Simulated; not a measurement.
**AlP (F-43m) under uniaxial strain along [001]**

Aim: how do the optical modes of AlP (F-43m) shift and split under this strain?

Program: an electronic-structure code. Level of theory: DFT PBE, scalar-relativistic, plane waves, PAW; PAW set soft_1. Results are calculated unless marked as measured.

The database entry behind the starting cell differs from later determinations by our own check (0.1 to 0.3 % short, probably kX units), so it need not match the best structure at ambient conditions.

## 1. The starting structure

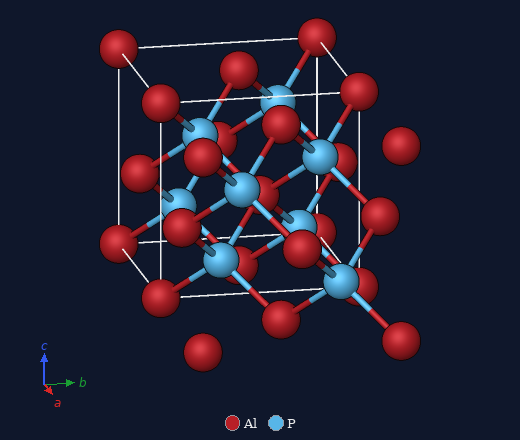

The starting structure, seen slightly off an axis (aluminium red, phosphorus blue). 2×1×1 cells are drawn. This picture shows the conventional cell, with its axes. Bonds to atoms that aren't drawn are left out. Some periodic images of atoms are drawn too.

## 2. Bringing the structure to rest

The cell and atoms are relaxed, since residual forces and stress would shift the frequencies.

Input file input.yaml:

```yaml
crystal:
  lattice:
    - [0.0, 2.7255, 2.7255]
    - [2.7255, 0.0, 2.7255]
    - [2.7255, 2.7255, 0.0]
  atoms:
    - { symbol: Al, position: [0.0, 0.0, 0.0] }
    - { symbol: P, position: [0.75, 0.75, 0.75] }
kpoints:
  mp_grid: { grid: [8, 8, 8] }
hamiltonian:
  xc: pbe
  pseudopotentials: { kind: paw, paw: { folder: soft_1 } }
scf:
  occupations: { method: gaussian, width: 0.02 }
output:
  forces: true
  stress: true
  eigenvalues: true
  write_density: true
  write_potential: true
  elf: true
  volumetric_format: npy
relax:
  adjacent_minimum: "off"
  f_tol: 0.005
  max_steps: 80
  cell: { stress_tol: 0.05 }
```

Run with:

```sh
dft run input.yaml --threads 4 --pin off --max-ram 10240MiB --backend cpu --events-out ev --progress --plain --runs-dir out
```

Numbers of over 12 decimals in the logs are rounded to 6 here.

The program printed:

```text
Engine: dft, aarch64-unknown-linux-gnu
Pseudopotentials: kind: paw
Pseudopotential: Al, paw, valence charge 3, recommended cutoff 420 eV (normal), soft_1/Al.paw
Pseudopotential: P, paw, valence charge 5, recommended cutoff 420 eV (normal), soft_1/P.paw
Functional definition: PBE
  parameter kappa = 0.804
  parameter beta = 0.066725
  exchange = pbe_x(kappa = kappa, mu = beta*pi^2/3)
  correlation = pbe_c(beta = beta)
Crystal: 2 atoms, lattice volume = 40.492 Å³
Basis set: ecut = 420 eV, 749 PW (Γ), exchange–correlation on 54×54×54 points (8 copies of the dense FFT grid, shifted against one another)
Bands: 8, of which v1, the nominal top of the filled ones, is band 4 counted from 1 (3 counted from 0)
Symmetry: 24 space group operations
Space group: F-43m (ITA 216), of the structure as read, at distance tolerance 3.4e-5 Å
k-points: 29 of 512 (time reversal used)
Non-local potential: Al, projectors of the file, l = 0: 2, l = 1: 2, l = 2: 1
Non-local potential: P, projectors of the file, l = 0: 2, l = 1: 2, l = 2: 1
PAW form: soft (Blöchl's): semilocal exchange-correlation on the pseudo side does not see the compensation charge
PAW one-centre angular grid: Al, 110 points (default); XC on 64 Gauss nodes
PAW one-centre angular grid: P, 110 points (default); XC on 64 Gauss nodes
Initial density: superposition of atomic densities (chi_scale 0.1, normalization cell, long waves kept (reshape's long-wave potential 0.00 eV rms))
Initial wavefunctions: pseudopotential atomic-orbital guess
Functional: x = pbe(κ = 0.804, μ = 0.219515), c = pbe(β = 0.066725)
SCF iter   1: F=—  HF=-1294.714191 eV  |F-HF|=—  |Δ(HF+E_count)|=         —  Δρ=4.50e-2  dr2=1.06e0  ethr=3.10e-3  ⟨swp⟩=6.4  Hψ=2296  notcnv=0
preconditioner: auto → none  [insulator: Δε(μ)=2.145 eV  Ē_g=10.246 eV  σ=0.020 eV  W_gap=1.00  n_scr=8 (ndim 8)  ℏωp=16.5 eV  f_vac=0.000  D(μ)=0.00/eV (n_scr^D=0)  ε∞_Penn≈3.6]
SCF iter   2: F=—  HF=-1294.450530 eV  |F-HF|=—  |Δ(HF+E_count)|=   2.64e-1  Δρ=1.90e-2  dr2=1.02e-1  ethr=3.10e-3  ⟨swp⟩=3.3  Hψ=738  notcnv=0
SCF iter   3: F=—  HF=-1294.435612 eV  |F-HF|=—  |Δ(HF+E_count)|=   1.49e-2  Δρ=6.34e-3  dr2=1.30e-2  ethr=1.28e-3  ⟨swp⟩=2.0  Hψ=327  notcnv=0
SCF iter   4: F=—  HF=-1294.434386 eV  |F-HF|=—  |Δ(HF+E_count)|=   1.23e-3  Δρ=5.01e-4  dr2=8.80e-5  ethr=1.62e-4  ⟨swp⟩=3.0  Hψ=421  notcnv=0
SCF iter   5: F=—  HF=-1294.434445 eV  |F-HF|=—  |Δ(HF+E_count)|=   5.90e-5  Δρ=6.22e-5  dr2=1.21e-6  ethr=1.10e-6  ⟨swp⟩=2.2  Hψ=337  notcnv=0
SCF iter   6: F=-1294.434446 eV  HF=-1294.434446 eV  |F-HF|=1.27e-8  |Δ(HF+E_count)|=   1.02e-6  Δρ=1.49e-5  dr2=5.23e-8  ethr=1.25e-9  ⟨swp⟩=12.0  Hψ=2008  notcnv=0
SCF 1 converged in 6 iterations: F = -1294.434446 eV  dr2 = 5.23e-8
  greatest PAW one-centre occupation: 0.774 electrons in one spin orbital (limit 2), on the P atom at site 1 (counted from 0), in its partial waves of l = 0
relax step   1: F+E_penalty+E_count = -1294.43444575 eV  Δ(F+E_penalty+E_count) = +0.000e0 eV  max|allowed force component| = 1.619e-16 eV/Å  Δτ_max = 0.0000 Å  P = +2.722 GPa  Ω = 40.492 Å³  (6 SCF iters, dr2 threshold 1.00e-7 eV, accepted)
Crystal: 2 atoms, lattice volume = 41.419 Å³
Basis set: ecut = 420 eV, 869 PW (Γ), exchange–correlation on 54×54×54 points (8 copies of the dense FFT grid, shifted against one another)
Initial density: handed on by an earlier stage of this run
Initial wavefunctions: those handed on with the density
iter 1 solved again at ethr=1.30e-5 eV; its pass at ethr=3.10e-3 eV (dr2=1.04e-3 eV) is discarded
SCF iter   1: F=—  HF=-1294.444410 eV  |F-HF|=—  |Δ(HF+E_count)|=         —  Δρ=1.23e-3  dr2=1.03e-3  ethr=1.30e-5  ⟨swp⟩=2.4  Hψ=2358  notcnv=0
preconditioner: auto → none  [insulator: Δε(μ)=1.602 eV  Ē_g=9.886 eV  σ=0.020 eV  W_gap=1.00  n_scr=8 (ndim 8)  ℏωp=16.3 eV  f_vac=0.000  D(μ)=0.00/eV (n_scr^D=0)  ε∞_Penn≈3.7]
SCF iter   2: F=—  HF=-1294.444113 eV  |F-HF|=—  |Δ(HF+E_count)|=   2.98e-4  Δρ=4.51e-4  dr2=9.49e-5  ethr=1.29e-5  ⟨swp⟩=2.1  Hψ=348  notcnv=0
SCF iter   3: F=—  HF=-1294.444113 eV  |F-HF|=—  |Δ(HF+E_count)|=   3.85e-7  Δρ=1.21e-4  dr2=8.36e-6  ethr=1.19e-6  ⟨swp⟩=2.0  Hψ=321  notcnv=0
SCF iter   4: F=—  HF=-1294.444113 eV  |F-HF|=—  |Δ(HF+E_count)|=   2.06e-7  Δρ=2.68e-5  dr2=2.18e-7  ethr=1.04e-7  ⟨swp⟩=2.4  Hψ=352  notcnv=0
SCF iter   5: F=-1294.444114 eV  HF=-1294.444114 eV  |F-HF|=2.52e-9  |Δ(HF+E_count)|=   2.27e-7  Δρ=1.99e-6  dr2=1.31e-9  ethr=2.50e-9  ⟨swp⟩=10.9  Hψ=1823  notcnv=0
SCF 2 converged in 5 iterations: F = -1294.444114 eV  dr2 = 1.31e-9
  greatest PAW one-centre occupation: 0.773 electrons in one spin orbital (limit 2), on the P atom at site 1 (counted from 0), in its partial waves of l = 0
relax step   2: F+E_penalty+E_count = -1294.44411351 eV  Δ(F+E_penalty+E_count) = -9.668e-3 eV  max|allowed force component| = 1.735e-17 eV/Å  Δτ_max = 0.0000 Å  P = +0.688 GPa  Ω = 41.419 Å³  energy of the carried Pulay correction = -8.072e-5 eV  (5 SCF iters, dr2 threshold 2.00e-7 eV, accepted)
Crystal: 2 atoms, lattice volume = 41.742 Å³
iter 1 solved again at ethr=1.49e-6 eV; its pass at ethr=3.10e-3 eV (dr2=1.19e-4 eV) is discarded
SCF iter   1: F=—  HF=-1294.444823 eV  |F-HF|=—  |Δ(HF+E_count)|=         —  Δρ=4.13e-4  dr2=1.19e-4  ethr=1.49e-6  ⟨swp⟩=2.3  Hψ=2236  notcnv=0
preconditioner: auto → none  [insulator: Δε(μ)=1.626 eV  Ē_g=9.853 eV  σ=0.020 eV  W_gap=1.00  n_scr=8 (ndim 8)  ℏωp=16.3 eV  f_vac=0.000  D(μ)=0.00/eV (n_scr^D=0)  ε∞_Penn≈3.7]
SCF iter   2: F=—  HF=-1294.444810 eV  |F-HF|=—  |Δ(HF+E_count)|=   1.30e-5  Δρ=1.52e-4  dr2=1.10e-5  ethr=1.49e-6  ⟨swp⟩=2.1  Hψ=347  notcnv=0
SCF iter   3: F=—  HF=-1294.444808 eV  |F-HF|=—  |Δ(HF+E_count)|=   2.07e-6  Δρ=4.19e-5  dr2=1.01e-6  ethr=1.37e-7  ⟨swp⟩=2.0  Hψ=320  notcnv=0
SCF iter   4: F=-1294.444808 eV  HF=-1294.444808 eV  |F-HF|=2.35e-8  |Δ(HF+E_count)|=   4.77e-8  Δρ=9.28e-6  dr2=2.64e-8  ethr=2.50e-9  ⟨swp⟩=11.2  Hψ=1855  notcnv=0
SCF 3 converged in 4 iterations: F = -1294.444808 eV  dr2 = 2.64e-8
relax step   3: F+E_penalty+E_count = -1294.44480769 eV  Δ(F+E_penalty+E_count) = -6.942e-4 eV  max|allowed force component| = 4.973e-17 eV/Å  Δτ_max = 0.0000 Å  P = +0.032 GPa  Ω = 41.742 Å³  energy of the carried Pulay correction = -1.085e-4 eV  (4 SCF iters, dr2 threshold 2.00e-7 eV, accepted)
Initial wavefunctions: pseudopotential atomic-orbital guess (no wavefunctions were taken with the density)
iter 1 solved again at ethr=4.63e-7 eV; its pass at ethr=3.10e-3 eV (dr2=3.71e-5 eV) is discarded
SCF iter   1: F=—  HF=-1294.444914 eV  |F-HF|=—  |Δ(HF+E_count)|=         —  Δρ=1.55e-5  dr2=3.60e-8  ethr=4.63e-7  ⟨swp⟩=3.4  Hψ=3065  notcnv=0
eigensolver tolerance schedule: the retry pair's looser diagonalisation over-reported the residual by 1027.46 of it (diagonalisation noise at 0.18 of the residual, at the tolerance the schedule requests for it); recorded, not acted on — ethr = c·dr2/N_el stays at c = 1.0e-1
preconditioner: auto → none  [insulator: Δε(μ)=1.631 eV  Ē_g=9.855 eV  σ=0.020 eV  W_gap=1.00  n_scr=8 (ndim 8)  ℏωp=16.3 eV  f_vac=0.000  D(μ)=0.00/eV (n_scr^D=0)  ε∞_Penn≈3.7]
SCF iter   2: F=—  HF=-1294.444935 eV  |F-HF|=—  |Δ(HF+E_count)|=   2.14e-5  Δρ=8.21e-6  dr2=9.11e-9  ethr=4.50e-10  ⟨swp⟩=2.8  Hψ=396  notcnv=0
SCF iter   3: F=—  HF=-1294.444935 eV  |F-HF|=—  |Δ(HF+E_count)|=   7.14e-8  Δρ=1.30e-6  dr2=1.23e-9  ethr=1.14e-10  ⟨swp⟩=2.0  Hψ=341  notcnv=0
SCF iter   4: F=—  HF=-1294.444935 eV  |F-HF|=—  |Δ(HF+E_count)|=  1.79e-10  Δρ=3.27e-7  dr2=4.52e-11  ethr=1.53e-11  ⟨swp⟩=2.4  Hψ=332  notcnv=0
SCF iter   5: F=-1294.444935 eV  HF=-1294.444935 eV  |F-HF|=2.50e-12  |Δ(HF+E_count)|=  2.59e-11  Δρ=6.56e-8  dr2=1.15e-12  ethr=1.00e-12  ⟨swp⟩=7.1  Hψ=1297  notcnv=0
SCF 4 converged in 5 iterations: F = -1294.444935 eV  dr2 = 1.15e-12
relax step   4: F+E_penalty+E_count = -1294.44493499 eV  Δ(F+E_penalty+E_count) = -1.273e-4 eV  max|allowed force component| = 6.823e-17 eV/Å  Δτ_max = 0.0000 Å  P = +0.038 GPa  Ω = 41.742 Å³  stress off target by 3.76e-2 GPa  SCF on the basis re-selected at this cell (its energy is not comparable with the rows above)  (5 SCF iters)
basis re-selected at this cell: Δ(F+E_penalty+E_count) = -1.273e-4 eV, ΔP = +0.006 GPa vs the last step (what re-selecting the basis moved, of the pressure what is left beyond the Pulay correction that the steps carried, after the strain that the cell walked since its last selection, with what the two solves' SCF thresholds leave and, on support functions, any second-order correction that the steps lacked; it is no m [...]
SCF converged after 5 iterations
Free energy (F): -1294.444935 eV
Harris-Foulkes:  -1294.444935 eV  (|F-HF|=2.50e-12)
Internal energy: -1294.444935 eV  (E = F + TS)
E sigma→0 (E₀):  -1294.444935 eV
Fermi energy:    5.606193 eV
--- Per-component energies (eV) ---
  E_band       = 3.294641
  E_kinetic    = 91.419732
  E_local      = -80.273956  (includes V_loc(G=0)·N_el)
  E_nonlocal   = 42.420859
  E_hartree    = 25.553964
  E_xc         = -110.616964
  E_vxc        = -90.161556  (∫ρ·V_xc dr)
  E_paw        = -1027.671054  (= ΣΔE_a)
  E_vpaw       = -11.218371  (= ΣTr[D̂ρ^β])
  E_aug_tail   = -0.000002  (compensation charges beyond the density's cutoff)
  E_ewald      = -235.277514
  E_smearing   = -0.000000  (= −TS)
  E_closure    = 0.000000  (closes the sum)
  Σ components = -1294.444935   (vs F -1294.444935, Δ=0.00e0)
--- Forces (eV/Å), atoms counted from 1 ---
  atom   1  Al    -0.00000000     0.00000000     0.00000000
  atom   2  P      0.00000000     0.00000000    -0.00000000
  max |Σ_I F_I| component: 3.93e-17 eV/Å
--- Stress (GPa, compression-positive) ---
        0.037603      -0.000000       0.000000
        0.000000       0.037603       0.000000
       -0.000000       0.000000       0.037603
  P = ⅓ Tr σ = 0.0376 GPa (0.376 kbar)
--- Band table (eV; the first three rows and the last of 29) ---
  k-point 0: bands = ["-6.5630", "4.7909", "4.7909", "4.7909", "7.8827", "9.3185", "9.3185", "9.3185"]
  k-point 1: bands = ["-6.3958", "3.5774", "4.6469", "4.6469", "8.3555", "9.5941", "9.5941", "9.7823"]
  k-point 2: bands = ["-5.9264", "1.6663", "4.3596", "4.3596", "8.0190", "9.9014", "9.9014", "11.5640"]
  k-point 28: bands = ["-4.2661", "-0.0580", "1.7185", "2.0667", "9.1071", "10.6056", "10.9127", "11.0834"]
--- Relaxed structure (3 steps of the walk, 3 accepted, 1 SCFs on fresh bases) ---
  F+E_penalty+E_count = -1294.44493499 eV   max|allowed force component| = 6.823e-17 eV/Å   (the final SCF, on the basis selected at the relaxed cell)
  cell:  # Å, volume = 41.7419 Å³
    - [0, 2.753260, 2.753260]
    - [2.753260, 0, 2.753260]
    - [2.753260, 2.753260, 0]
  atoms:
    - { symbol: Al, position: [0, 0, 0] }
    - { symbol: P, position: [0.750000, 0.750000, 0.750000] }
```

Run time: 1.5 s. Hardware: 4 threads of Arm Neoverse V2, shared host; peak memory 0.3 GiB; 4.9 s of CPU time.

Relaxation path:

```
step  energy less that of the first step (eV)  largest force component (eV/Å)  pressure (GPa)  volume (Å³)
   1                                   0.0000                          0.0000            2.72        40.49
   2                                  -0.0097                          0.0000            0.69        41.42
   3                                  -0.0104                          0.0000            0.03        41.74
  4*                                  -0.0105                          0.0000            0.04        41.74
```

Relaxation steps marked * repeat the geometry before them on a plane-wave basis chosen anew for their cell, so energy and pressure can jump there.

Forces are held to the 24 operations that the run works with; a distortion that breaks them can't arise in this run.

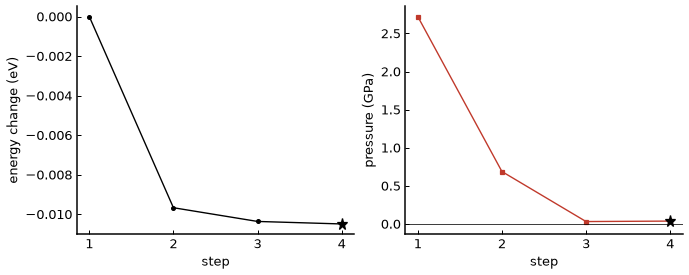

Energy and pressure along the relaxation. Stars mark steps on a basis chosen anew.

```csv
"conventional cell, symmetrised",before,after,change
a (Å),5.451,5.507,+1.0 %
b (Å),5.451,5.507,+1.0 %
c (Å),5.451,5.507,+1.0 %
volume (Å³/atom),20.25,20.87,+3.1 %
```

Final coordinates:

```
Al P
1.0
     0.00000    2.75326    2.75326
     2.75326    0.00000    2.75326
     2.75326    2.75326    0.00000
Al P
1 1
Direct
  0.00000 0.00000 0.00000
  0.75000 0.75000 0.75000
```

Numbers from this step:

* pressure: 0.03760 GPa
* gap on the k-mesh: 1.631 eV
* volume per atom: 20.87 Å³

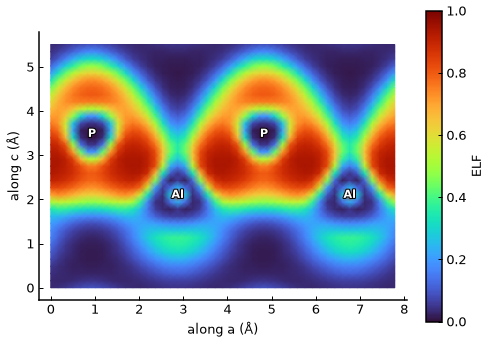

ELF in the ac plane of a cell with a along [110], b along [-110] and c along [001] of the cube at fractional y = 0.000, with atoms of Al and P within 0.2 Å of it. It is the smooth field of the valence electrons, not physical close to the nuclei. The map starts off the cell's origin, so that atoms lie inside it.

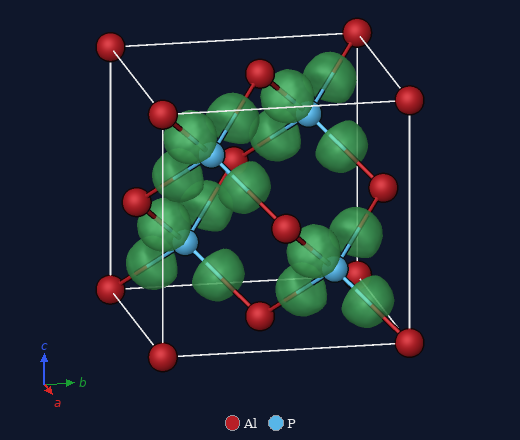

Surface of ELF = 0.85. Bonds to atoms that aren't drawn are left out.

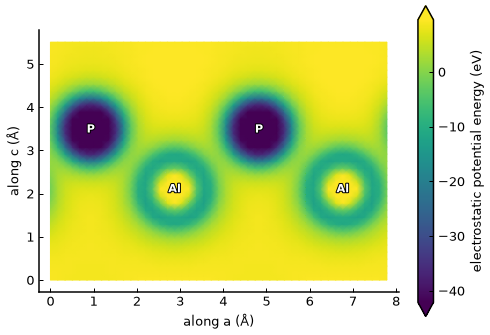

Electrostatic potential energy in the ac plane of a cell with a along [110], b along [-110] and c along [001] of the cube at fractional y = 0.000, with atoms of Al and P within 0.2 Å of it. With pseudopotentials it is smooth inside the atoms' cores, unlike the true potential. The map starts off the cell's origin, so that atoms lie inside it.

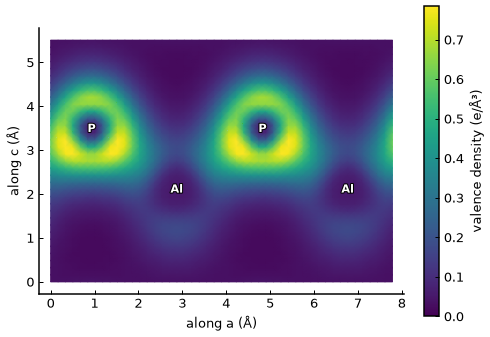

Valence density in the ac plane of a cell with a along [110], b along [-110] and c along [001] of the cube at fractional y = 0.000, with atoms of Al and P within 0.2 Å of it. It is the smooth field of the valence electrons, not physical close to the nuclei. The map starts off the cell's origin, so that atoms lie inside it.

In this step the volume went from 20.25 to 20.87 Å³/atom.

## 3. Tight relaxation

A first tight relaxation and response on 8×8×8 k points, not shown, drew a warning on the mesh, so the tight relaxation is repeated on 12×12×12 points.

Input file input.yaml:

```yaml
crystal:
  lattice:
    - [0.0, 2.7535785374, 2.7535785374]
    - [2.7535785374, 0.0, 2.7535785374]
    - [2.7535785374, 2.7535785374, 0.0]
  atoms:
    - { symbol: Al, position: [0.0, 0.0, 0.0] }
    - { symbol: P, position: [0.75, 0.75, 0.75] }
kpoints:
  mp_grid: { grid: [12, 12, 12] }
hamiltonian:
  xc: pbe
  pseudopotentials: { kind: paw, paw: { folder: soft_1 } }
scf:
  occupations: { method: fixed }
output:
  forces: true
  stress: true
  eigenvalues: true
relax:
  adjacent_minimum: "off"
  f_tol: 0.001
  max_steps: 60
  cell: { stress_tol: 0.01 }
```

The program printed:

```text
[...]
Crystal: 2 atoms, lattice volume = 41.756 Å³
Basis set: ecut = 420 eV, 869 PW (Γ), exchange–correlation on 54×54×54 points (8 copies of the dense FFT grid, shifted against one another)
Bands: 8, of which v1, the nominal top of the filled ones, is band 4 counted from 1 (3 counted from 0)
Symmetry: 24 space group operations
[...]
k-points: 72 of 1728 (time reversal used)
[...]
P = ⅓ Tr σ = 0.0055 GPa (0.055 kbar)
--- Band table (eV; the first three rows and the last of 72) ---
[...]
--- Relaxed structure (1 steps of the walk, 1 accepted, 1 SCFs on fresh bases) ---
[...]
cell:  # Å, volume = 41.7563 Å³
    - [0.0, 2.7535785374, 2.7535785374]
    - [2.7535785374, 0.0, 2.7535785374]
    - [2.7535785374, 2.7535785374, 0.0]
  atoms:
    - { symbol: Al, position: [0.0, 0.0, 0.0] }
    - { symbol: P, position: [0.750000, 0.750000, 0.750000] }
[key lines of the parts left out:]
SCF converged after 5 iterations
Free energy (F): -1294.445861 eV
Fermi energy:    4.786908 eV
```

Wall time 1.5 s (4 threads); peak memory 0.32 GiB.

Little changed from the start: no atom moved by 0.005 Å and no cell edge by 0.1 %.

This step gave:

| Item | Value |
| --- | --- |
| pressure | 0.005522 GPa |
| gap on the k-mesh | 1.632 eV |
| volume per atom | 20.88 Å³ |

The forces vanish by symmetry and the pressure is 0.006 GPa, within the tolerances set. The cell now holds 20.88 Å³/atom.

(Part 1 of 3 ends here.)

[Logs are printed without paths, hosts, clocks, repeated set-up lines and the standing remarks that a program may print on its own settings, such as how far it seeks lower states.]

[Hosts, paths, dates, database ids (printed as entryN), source tags and the programs' standing remarks are cut or masked in the printed files.]
